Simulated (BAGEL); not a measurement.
**HCN (hydrogen cyanide) at HF/STO-3G (density fitting with qzvpp-jkfit)**

What is the vertical ionisation energy of HCN (hydrogen cyanide) at HF/STO-3G (density fitting with qzvpp-jkfit)? 

The results are computed with BAGEL 1.2.2.

3 further runs of the same task are left out: 3 set aside as unsound or not needed.

**Experimental background.**

NIST CCCBDB quotes, for the gas: vertical ionisation energy 13.61 eV.

How close the calculation comes is told below.

### Step 1. The structure to begin with

The species is HCN (3 atoms), meant as a singlet with charge 0. SMILES: `C#N`. The coordinates come from a PBE0-D4/def2-TZVP relaxation.

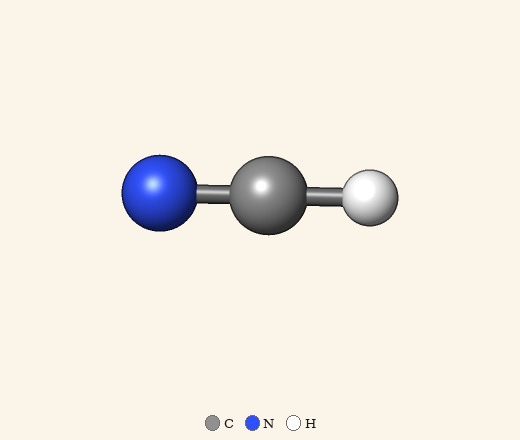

The structure, seen from a chosen angle (carbon grey, nitrogen blue, hydrogen white).

### Step 2. A single-point energy at HF/STO-3G (density fitting with qzvpp-jkfit)

The input, hf.json:

```json
{ "bagel": [

{
  "title": "molecule",
  "basis": "sto-3g",
  "df_basis": "qzvpp-jkfit",
  "angstrom": true,
  "geometry": [
    { "atom": "C", "xyz": [   -0.005600,   -0.024400,   -0.005600 ] },
    { "atom": "N", "xyz": [    0.252000,    1.061000,    0.255200 ] },
    { "atom": "H", "xyz": [   -0.246400,   -1.036600,   -0.249500 ] }
  ]
},
{ "title": "hf" },
{ "title": "print", "file": "orbitals.molden", "orbitals": true }

]}
```

Started as:

```
$ BAGEL_NUM_THREADS=1 BAGEL hf.json > hf.out
```

The log of the run:

```text
* using 1 threads per process

  ===============================================================
  ===============================================================

  *** Geometry ***

  { "atom" : "C", "xyz" : [     -0.010582,     -0.046109,     -0.010582 ] },
  { "atom" : "N", "xyz" : [      0.476211,      2.004999,      0.482258 ] },
  { "atom" : "H", "xyz" : [     -0.465629,     -1.958890,     -0.471487 ] },

  Number of auxiliary basis functions:      170

  Since a DF basis is specified, we compute 2- and 3-index integrals:
    o Being stored without compression. Storage requirement is 0.000 GB

  Number of basis functions:       11
  Number of electrons      :       14

    * METHOD: MOLECULE                             0.02

  *** RHF ***

  === Nuclear Repulsion ===
    24.0441685740

      * DIIS with orbital gradients will be used.

  === RHF iteration (sto-3g) ===
      0        -91.58512822          0.05866573           0.00
      1        -91.61103265          0.05123038           0.00
      2        -91.67458146          0.00295226           0.00
      3        -91.67524997          0.00056786           0.00
      4        -91.67527376          0.00005655           0.00
      5        -91.67527409          0.00000483           0.00
      6        -91.67527409          0.00000039           0.00
      7        -91.67527409          0.00000005           0.00
      8        -91.67527409          0.00000001           0.00
    * SCF iteration converged.

    * Permanent dipole moment:
           (    0.217489,     0.915445,     0.220233) a.u.

    * METHOD: HF                                   0.03

    * METHOD: PRINT                                0.00

  ===============================================================
```

Wall time 0.2 s (1 thread of Arm Neoverse V2, shared host).

### Step 3. The doublet cation, same level

The input, hf.json:

```json
{ "bagel" : [

{
  "title" : "molecule",
  "basis" : "sto-3g",
  "df_basis" : "qzvpp-jkfit",
  "angstrom" : true,
  "geometry" : [
    { "atom" : "C", "xyz" : [      -0.005600,      -0.024400,      -0.005600 ] },
    { "atom" : "N", "xyz" : [       0.252000,       1.061000,       0.255200 ] },
    { "atom" : "H", "xyz" : [      -0.246400,      -1.036600,      -0.249500 ] }
  ]
},

{
  "title" : "uhf",
  "charge" : 1,
  "nopen" : 1
},

{
  "title" : "print",
  "file" : "orbitals.molden",
  "orbitals" : true
}

]}
```

Started as:

```
$ BAGEL_NUM_THREADS=1 BAGEL hf.json > hf.out
```

The log of the run:

```text
* using 1 threads per process

  ===============================================================
  ===============================================================

  *** Geometry ***

  { "atom" : "C", "xyz" : [     -0.010582,     -0.046109,     -0.010582 ] },
  { "atom" : "N", "xyz" : [      0.476211,      2.004999,      0.482258 ] },
  { "atom" : "H", "xyz" : [     -0.465629,     -1.958890,     -0.471487 ] },

  Number of auxiliary basis functions:      170

  Since a DF basis is specified, we compute 2- and 3-index integrals:
    o Being stored without compression. Storage requirement is 0.000 GB

  Number of basis functions:       11
  Number of electrons      :       14

    * METHOD: MOLECULE                             0.02

  *** Open-shell HF ***

  === Nuclear Repulsion ===
    24.0441685740

      * DIIS with orbital gradients will be used.

  === UHF iteration (sto-3g) ===
      0        -91.19557862          0.07172227           0.00
      1        -91.23555506          0.03514430           0.00
      2        -91.24359570          0.01973842           0.00
      3        -91.24672174          0.00187670           0.00
      4        -91.24682398          0.00043215           0.00
      5        -91.24683295          0.00013673           0.00
      6        -91.24683601          0.00008762           0.00
      7        -91.24684055          0.00002063           0.00
      8        -91.24684231          0.00001101           0.00
      9        -91.24684297          0.00001076           0.00
     10        -91.24684386          0.00001042           0.00
     11        -91.24682816          0.00001608           0.00
     12        -91.24684346          0.00001040           0.00
     13        -91.24684565          0.00000880           0.00
     14        -91.24684520          0.00000495           0.00
     15        -91.24684390          0.00000293           0.00
     16        -91.24684633          0.00000215           0.00
     17        -91.24684630          0.00000085           0.00
     18        -91.24684637          0.00000026           0.00
     19        -91.24684638          0.00000023           0.00
     20        -91.24684639          0.00000017           0.00
     21        -91.24684639          0.00000008           0.00
     22        -91.24684639          0.00000006           0.00
     23        -91.24684639          0.00000007           0.00
     24        -91.24684639          0.00000004           0.00
     25        -91.24684639          0.00000002           0.00
     26        -91.24684639          0.00000000           0.00
    * SCF iteration converged.

    * S^2 (UHF) is 0.7527

    * Permanent dipole moment:
           (    0.280730,     1.180664,     0.284316) a.u.

    * METHOD: UHF                                  0.05

    * METHOD: PRINT                                0.00

  ===============================================================
```

It took 0.22 s on 1 thread of Arm Neoverse V2, shared host.

### Step 4. Results

At HF/STO-3G (density fitting with qzvpp-jkfit):

```
                                          quantity         value
                         singlet HCN: total energy  -91.67527 Eh
                        singlet HCN: dipole moment        2.46 D
                          singlet HCN: HOMO energy     -12.13 eV
                          singlet HCN: LUMO energy       9.60 eV
                        singlet HCN: HOMO–LUMO gap      21.73 eV
                      doublet cation: total energy  -91.24685 Eh
                              doublet cation: ⟨S²⟩         0.753
vertical ionisation energy (to the doublet cation)     11.658 eV
```

**Reading.** The vertical ionisation energy comes to 11.66 eV (269 kcal/mol). −ε(HOMO) before ionisation, 12.13 eV, is 0.47 eV above this ionisation energy. The measured vertical value is 13.61 eV (NIST CCCBDB): this level is 1.95 eV (14 %) too low. In a minimal basis such a difference can be off by several eV, whatever the method.
